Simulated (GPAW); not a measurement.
# MgSe (F-43m): G0W0 on several meshes in GPAW

Wanted: mesh dependence and cost of G0W0 for MgSe (F-43m).

Program: GPAW 26.7.0. Level of theory: LDA and many-body steps on it, plane waves. Results are calculated unless marked as measured.

## Step 1: Set-up

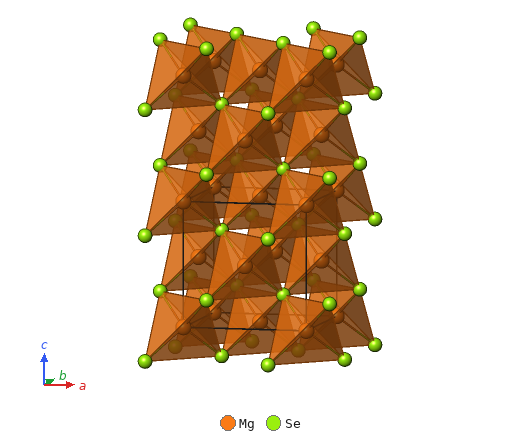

The starting structure, seen slightly off an axis (magnesium orange, selenium green). 1×1×2 cells are drawn. This picture shows the conventional cell, with its axes. Some periodic images of atoms are drawn too.

Structure file:

```cif
data_structure
_symmetry_space_group_name_H-M 'P 1'
_symmetry_Int_Tables_number 1
_cell_length_a 4.1987
_cell_length_b 4.1987
_cell_length_c 4.1987
_cell_angle_alpha 60.000
_cell_angle_beta 60.000
_cell_angle_gamma 60.000
_cell_volume 52.34
loop_
_atom_site_label
_atom_site_type_symbol
_atom_site_fract_x
_atom_site_fract_y
_atom_site_fract_z
_atom_site_occupancy
Mg1 Mg 0.00000 0.00000 0.00000 1
Se2 Se 0.25000 0.25000 0.25000 1
```

The cell and positions are those that the Materials Project relaxed with its own functionals (PBE, PBE+U or r2SCAN), kept fixed. This is not the form that MgSe usually takes at ambient conditions.

## Step 2: Empty states on the mesh, 4×4×4 mesh, 479 bands

This step: GPAW 26.7.0; DFT, LDA, plane waves, PAW.

The sums over transitions need many empty states on a uniform mesh; this step solves for them.

File run.py:

```python
import json
import numpy as np
from gpaw.mpi import world
from gpaw import GPAW

calc = GPAW('gs.gpw').fixed_density(kpts={'size': (4, 4, 4), 'gamma': True},
    parallel={'domain': 1, 'band': 1},
    txt='nscf.txt')
calc.diagonalize_full_hamiltonian(nbands=479)
calc.write('full.gpw', mode='all')
res = {}
kpts = calc.get_ibz_k_points()
res['kpts'] = kpts
res['eigenvalues'] = [calc.get_eigenvalues(kpt=k) for k in range(len(kpts))]
res['n_electrons'] = calc.get_number_of_electrons()

if world.rank == 0:
    with open('result.json', 'w') as f:
        json.dump(res, f, default=lambda x: x.tolist())
```

On the command line:

```console
> mpirun -n 4 gpaw python run.py
```

Numbers of over 12 decimals in the logs are rounded to 6 here.

The log of the run:

```text
Diagonalizing LCAO Hamiltonian
Converting LCAO to pw mode
convergence criteria:
- Maximum integral of absolute [eigenst]ate change: 4e-08 eV^2 / valence electron
maximum number of iterations: 100

SCF iterations
|iter     |     time |      energy | eigst |  dens |
|iter:   1|  |             | +0.75 |       |
|iter:   2|  |             | -0.38 |       |
|iter:   3|  |             | -1.67 |       |
|iter:   4|  |             | -3.44 |       |
|iter:   5|  |             | -4.67 |       |
|iter:   6|  |             | -6.10 |       |
|iter:   7|  |             | -7.06 |       |
|iter:   8|  |             | -7.90c|       |
SCF steps: 8
  __  _  _
 | _ |_)|_||  |
 |__||  | ||/\| - 26.7.0

Input parameters:
  mode=PW(ecut=450.000000),
  convergence={'density': 1e-06, 'bands': -3},
  gpts=array([21, 21, 21]),
  kpts=MonkhorstPack(size=(4, 4, 4), gamma=True),
  maxiter=100,
  nbands=15,
  occupations=Occupations(name='fermi-dirac', width=0.001, fixmagmom=False),
  parallel={'domain': 1, 'band': 1},
  xc=XC(name='LDA')
Matrix size: 1139x1139
# Writing to full.gpw (mode='all')
  [... matrices ...]

timing:  # [seconds]
  Total: 3.683  # ━━━━━━━━━━━━━━━━━━━━━━━━━━━━━━━━━━━━━━━━━━━━━━━━━━━━━━━━━━━
```

The job ended after 6.2 s (4 MPI ranks of Arm Neoverse V2, shared host; peak memory 0.95 GiB).

This step gave:

* gap: 2.412 eV
* k of the valence top: 0, 0, 0
* k of the conduction bottom: 0, 0, 0
* least direct gap: 2.412 eV
* k points computed: 8
* lowest point of the top converged band, above the valence top: 240.1260 eV

On this mesh the gap is 2.412 eV.

## Step 3: 4×4×4

Now the one-shot GW correction: screening in the RPA, then the self-energy of the levels asked for.

This step: G0W0 on LDA, plane waves, PAW.

File run.py:

```python
import json
import numpy as np
from gpaw.mpi import world
from gpaw.response.g0w0 import G0W0

gw = G0W0('full.gpw',
    filename='gw',
    kpts=[0],
    bands=(6, 10),
    ecut=75,
    nbands=77,
    integrate_gamma='WS',
    ppa=True)
gw.calculate()
res = {mode: {k: v for k, v in r.items() if k != 'sigma_eskwn'}
       for mode, r in gw.all_results.items()}

if world.rank == 0:
    with open('result.json', 'w') as f:
        json.dump(res, f, default=lambda x: x.tolist())
```

On the command line:

```console
> mpirun -n 4 gpaw python run.py
```

The log of the run:

```text
Using integrator: PointIntegrator
FrequencyGridDescriptor(from 0.000+0.000j to 0.000+27.211j eV, 2 points)
Nonperiodic BCs:  [False False False]
Using integrator: PointIntegrator
FrequencyGridDescriptor(from 0.000+0.000j to 0.000+27.211j eV, 2 points)
Nonperiodic BCs:  [False False False]
  ___  _ _ _
 |   || | | |
 | | || | | |
 |__ ||_____|
 |___|

BZ k-points: Symmetries present (total): 24

  [... matrices ...]
64 k-points: 4 x 4 x 4 Monkhorst-Pack grid + [1/8,1/8,1/8]
8 k-points in the irreducible part of the Brillouin zone
       k-points in crystal coordinates                weights
   0:     0.00000000    0.00000000    0.00000000          1/64
   1:     0.25000000    0.25000000    0.00000000          6/64
   2:     0.25000000    0.25000000    0.25000000          8/64
   3:     0.50000000    0.25000000   -0.25000000          6/64
   4:     0.50000000    0.25000000    0.25000000         12/64
   5:     0.50000000    0.50000000    0.00000000          3/64
   6:     0.50000000    0.50000000    0.25000000         24/64
   7:     0.50000000    0.50000000    0.50000000          4/64

Distributing spins, k-points and bands (1 x 1 x 4) over 4 processes
Number of blocks: 1

Quasi particle states:
k-points (IBZ indices): [0]
Band range: (6, 10)
  [... matrices ...]
Computational parameters:
Plane wave cut-off: 75 eV
Number of bands: 77
Coulomb cutoff: None
Broadening: 0.1 eV

fxc modes: GW
Kernel: RPA
Using Godby-Needs plasmon-pole approximation:
  Fitting energy: i*E0, E0 = 1.000 Hartree
Summing all q:

Calculating screened Coulomb potential
No Coulomb truncation
FrequencyGridDescriptor(from 0.000+0.000j to 0.000+27.211j eV, 2 points)
Removing empty qpoint cache files...

Calculating chi0 body with:
    Ground state adapter containing:
    Number of spins: 1
    Number of kpoints: 64
    Number of irreducible kpoints: 8
    Number of completely occupied states: 8
    Number of partially occupied states: 8
    Occupied states memory: 1.130493 M / cpu

    Linear response parametrization:
    q_c: [0.0, 0.0, 0.0]
    Number of frequency points: 2
    Planewave cutoff: 75.0
    Number of bands: 77
    Number of planewaves: 65
    Broadening (eta): 1e-06
    comm.size: 4
    kncomm.size: 4
    blockcomm.size: 1

    Memory estimate of potentially large arrays:
        chi0_wGG: 0.128937 M / cpu
Integrating chi0 body.

Symmetries of q_c:
    Direct symmetries (Uq -> q): 24
    Indirect symmetries (TUq -> q): 24
In total 48 allowed symmetries.

  [... matrices ...]
8 groups of equivalent kpoints. 87.5% reduction.

Integral kind: response function
Integrating chi0 head and wings.

Symmetries of q_c:
    Direct symmetries (Uq -> q): 24
    Indirect symmetries (TUq -> q): 24
In total 48 allowed symmetries.

  [... matrices ...]
8 groups of equivalent kpoints. 87.5% reduction.

Integral kind: response function wings

Calculating chi0 body with:
    Ground state adapter containing:
    Number of spins: 1
    Number of kpoints: 64
    Number of irreducible kpoints: 8
    Number of completely occupied states: 8
    Number of partially occupied states: 8
    Occupied states memory: 1.130493 M / cpu

    Linear response parametrization:
[... the further q-points ...]

Results:
f:      Occupation numbers
eps:     KS-eigenvalues [eV]
vxc:     KS vxc [eV]
exx:     Exact exchange [eV]
sigma:   Self-energies [eV]
dsigma:  Self-energy derivatives
Z:       Renormalization factors
qp:      QP-energies [eV]

k-point 0 (0): (0.000, 0.000, 0.000)                GW
band       f     eps     vxc     exx   sigma  dsigma       Z      qp
                                                                   GW
   6   1.000   1.786 -14.868 -17.469   1.841  -0.264   0.791   1.185
   7   1.000   1.786 -14.868 -17.469   1.841  -0.264   0.791   1.185
   8   0.000   4.198 -11.057  -6.891  -3.146  -0.220   0.820   5.035
   9   0.000   8.802 -10.300  -5.319  -3.908  -0.239   0.807   9.669
```

Run time: 10 s. Hardware: 4 MPI ranks; peak memory 1.1 GiB; 41 s of CPU time.

Numbers from this step:

```yaml
g0w0_gap_on_the_points_computed: 3.849 eV
least_direct_g0w0_gap_on_the_computed_points: 3.849 eV
z_at_the_valence_top: 0.7912
z_at_the_conduction_bottom: 0.8198
starting_gap_on_the_mesh: 2.412 eV
k_of_the_valence_top: 0, 0, 0
k_of_the_conduction_bottom: 0, 0, 0
```

The gap on the mesh goes from 2.41 eV to 3.85 eV, a correction of +1.44 eV.

## Step 4: Empty states on the mesh, 6×6×6 mesh, 87 bands

This step: DFT, LDA, plane waves, PAW.

File run.py:

```python
import json
import numpy as np
from gpaw.mpi import world
from gpaw import GPAW

calc = GPAW('gs.gpw').fixed_density(kpts={'size': (6, 6, 6), 'gamma': True},
    parallel={'domain': 1, 'band': 1},
    txt='nscf.txt')
calc.diagonalize_full_hamiltonian(nbands=87)
calc.write('full.gpw', mode='all')
res = {}
kpts = calc.get_ibz_k_points()
res['kpts'] = kpts
res['eigenvalues'] = [calc.get_eigenvalues(kpt=k) for k in range(len(kpts))]
res['n_electrons'] = calc.get_number_of_electrons()

if world.rank == 0:
    with open('result.json', 'w') as f:
        json.dump(res, f, default=lambda x: x.tolist())
```

On the command line:

```console
> mpirun -n 4 gpaw python run.py
```

The log of the run:

```text
Diagonalizing LCAO Hamiltonian
Converting LCAO to pw mode
convergence criteria:
- Maximum integral of absolute [eigenst]ate change: 4e-08 eV^2 / valence electron
maximum number of iterations: 100

SCF iterations
|iter     |     time |      energy | eigst |  dens |
|iter:   1|  |             | +0.77 |       |
|iter:   2|  |             | -0.26 |       |
|iter:   3|  |             | -1.54 |       |
|iter:   4|  |             | -3.21 |       |
|iter:   5|  |             | -4.38 |       |
|iter:   6|  |             | -5.78 |       |
|iter:   7|  |             | -6.82 |       |
|iter:   8|  |             | -7.94c|       |
SCF steps: 8
  __  _  _
 | _ |_)|_||  |
 |__||  | ||/\| - 26.7.0

Input parameters:
  mode=PW(ecut=450.000000),
  convergence={'density': 1e-06, 'bands': -3},
  gpts=array([21, 21, 21]),
  kpts=MonkhorstPack(size=(6, 6, 6), gamma=True),
  maxiter=100,
  nbands=15,
  occupations=Occupations(name='fermi-dirac', width=0.001, fixmagmom=False),
  parallel={'domain': 1, 'band': 1},
  xc=XC(name='LDA')
Matrix size: 1154x1154
# Writing to full.gpw (mode='all')
  [... matrices ...]

timing:  # [seconds]
  Total: 5.580  # ━━━━━━━━━━━━━━━━━━━━━━━━━━━━━━━━━━━━━━━━━━━━━━━━━━━━━━━━━━━
```

Elapsed: 8.5 s, on 4 MPI ranks; peak memory 1.1 GiB.

Numbers from this step:

```yaml
gap: 2.412 eV
k_of_the_valence_top: 0, 0, 0
k_of_the_conduction_bottom: 0, 0, 0
least_direct_gap: 2.412 eV
k_points_computed: 16
lowest_point_of_the_top_converged_band_above_the_valence_top: 68.8918 eV
```

On this mesh the gap is 2.412 eV.

## Step 5: 6×6×6

This step: G0W0 on LDA, plane waves, PAW.

File run.py:

```python
import json
import numpy as np
from gpaw.mpi import world
from gpaw.response.g0w0 import G0W0

gw = G0W0('full.gpw',
    filename='gw',
    kpts=[0],
    bands=(6, 10),
    ecut=75,
    nbands=77,
    integrate_gamma='WS',
    ppa=True)
gw.calculate()
res = {mode: {k: v for k, v in r.items() if k != 'sigma_eskwn'}
       for mode, r in gw.all_results.items()}

if world.rank == 0:
    with open('result.json', 'w') as f:
        json.dump(res, f, default=lambda x: x.tolist())
```

On the command line:

```console
> mpirun -n 4 gpaw python run.py
```

The log of the run:

```text
Using integrator: PointIntegrator
FrequencyGridDescriptor(from 0.000+0.000j to 0.000+27.211j eV, 2 points)
Nonperiodic BCs:  [False False False]
Using integrator: PointIntegrator
FrequencyGridDescriptor(from 0.000+0.000j to 0.000+27.211j eV, 2 points)
Nonperiodic BCs:  [False False False]
  ___  _ _ _
 |   || | | |
 | | || | | |
 |__ ||_____|
 |___|

BZ k-points: Symmetries present (total): 24

  [... matrices ...]
216 k-points: 6 x 6 x 6 Monkhorst-Pack grid + [1/12,1/12,1/12]
16 k-points in the irreducible part of the Brillouin zone
       k-points in crystal coordinates                weights
   0:     0.00000000    0.00000000    0.00000000          1/216
   1:     0.16666667    0.16666667    0.00000000          6/216
   2:     0.16666667    0.16666667    0.16666667          8/216
[...]
9:     0.50000000    0.33333333   -0.16666667         12/216
          ...
  15:     0.50000000    0.50000000    0.50000000          4/216

Distributing spins, k-points and bands (1 x 1 x 4) over 4 processes
Number of blocks: 1

Quasi particle states:
k-points (IBZ indices): [0]
Band range: (6, 10)
  [... matrices ...]
Computational parameters:
Plane wave cut-off: 75 eV
Number of bands: 77
Coulomb cutoff: None
Broadening: 0.1 eV

fxc modes: GW
Kernel: RPA
Using Godby-Needs plasmon-pole approximation:
  Fitting energy: i*E0, E0 = 1.000 Hartree
Summing all q:

Calculating screened Coulomb potential
No Coulomb truncation
FrequencyGridDescriptor(from 0.000+0.000j to 0.000+27.211j eV, 2 points)
Removing empty qpoint cache files...

Calculating chi0 body with:
    Ground state adapter containing:
    Number of spins: 1
    Number of kpoints: 216
    Number of irreducible kpoints: 16
    Number of completely occupied states: 8
    Number of partially occupied states: 8
    Occupied states memory: 1.130493 M / cpu

    Linear response parametrization:
    q_c: [1.3877787807814457e-17, 1.3877787807814457e-17, 1.3877787807814457e-17]
    Number of frequency points: 2
    Planewave cutoff: 75.0
    Number of bands: 77
    Number of planewaves: 65
    Broadening (eta): 1e-06
    comm.size: 4
    kncomm.size: 4
    blockcomm.size: 1

    Memory estimate of potentially large arrays:
        chi0_wGG: 0.128937 M / cpu
Integrating chi0 body.

Symmetries of q_c:
    Direct symmetries (Uq -> q): 24
    Indirect symmetries (TUq -> q): 24
In total 48 allowed symmetries.

  [... matrices ...]
16 groups of equivalent kpoints. 92.592593% reduction.

Integral kind: response function
Integrating chi0 head and wings.

Symmetries of q_c:
    Direct symmetries (Uq -> q): 24
    Indirect symmetries (TUq -> q): 24
In total 48 allowed symmetries.

  [... matrices ...]
16 groups of equivalent kpoints. 92.592593% reduction.

Integral kind: response function wings

Calculating chi0 body with:
    Ground state adapter containing:
    Number of spins: 1
    Number of kpoints: 216
    Number of irreducible kpoints: 16
    Number of completely occupied states: 8
    Number of partially occupied states: 8
[... the further q-points ...]

Results:
f:      Occupation numbers
eps:     KS-eigenvalues [eV]
vxc:     KS vxc [eV]
exx:     Exact exchange [eV]
sigma:   Self-energies [eV]
dsigma:  Self-energy derivatives
Z:       Renormalization factors
qp:      QP-energies [eV]

k-point 0 (0): (0.000, 0.000, 0.000)                GW
band       f     eps     vxc     exx   sigma  dsigma       Z      qp
                                                                   GW
   6   1.000   1.786 -14.868 -17.388   1.768  -0.263   0.792   1.191
   7   1.000   1.786 -14.868 -17.388   1.768  -0.263   0.792   1.191
   8   0.000   4.198 -11.057  -7.029  -3.020  -0.217   0.822   5.027
   9   0.000   8.802 -10.300  -5.337  -3.880  -0.237   0.808   9.678
```

It took 43 s on 4 MPI ranks; peak memory 0.94 GiB; 2.9 min of CPU time.

Numbers from this step:

```
G0W0 gap on the points computed              : 3.836 eV
least direct G0W0 gap on the computed points : 3.836 eV
Z at the valence top                         : 0.7918
Z at the conduction bottom                   : 0.8219
starting gap on the mesh                     : 2.412 eV
k of the valence top                         : 0, 0, 0
k of the conduction bottom                   : 0, 0, 0
```

Against G0W0 in GPAW (4×4×4 mesh, 77 bands, screening to 75 eV, Godby-Needs plasmon pole), the gap moves by −0.014 eV.

## Step 6: The runs together

Times are wall times on 4 MPI ranks of Arm Neoverse V2, shared host, good to a factor of about two.

```csv
run,mesh,bands,screening cutoff (eV),DFT gap (eV),gap on the mesh (eV),direct (eV),time
4×4×4,4×4×4,77,75,2.412,3.849,3.849,10 s
6×6×6,6×6×6,77,75,2.412,3.836,3.836,43 s
```

## Step 7: Outcome

```
4×4×4        : 3.849 eV
6×6×6        : 3.836 eV
known limits : not at the basis limit; no spin-orbit coupling; coarse k mesh
```

**Reading.** 6×6×6: −0.014 eV against 4×4×4. Bands and cutoff are finite, so the gap is not at the basis limit. The miss can reach some tenths of an eV and take either sign; the mesh is an error of its own. These stock PAW sets were not made for GW; the filled d or f shell of Se lies in the frozen core, which bears on start and correction. In the G0W0 runs levels were corrected at 1 k point alone, so a gap called «on the mesh» is the least over those, and an edge elsewhere would be missed. The 4×4×4 mesh is coarse for this cell, which bears on the long-range parts of exchange and screening. The many-body steps are scalar-relativistic: spin-orbit coupling is not in them.

[Paths, hosts, dates, memory and timing lines, banners, echoed tables and standing remarks are left out of the program output.]

[Logs are printed without paths, hosts, clocks, repeated set-up lines and the standing remarks that a program may print on its own settings, such as how far it seeks lower states.]

[Runs of the session that timed out or met a known fault of the program may be left out.]

[Hosts, paths, dates, database ids (printed as entryN), source tags and the programs' standing remarks are cut or masked in the printed files.]
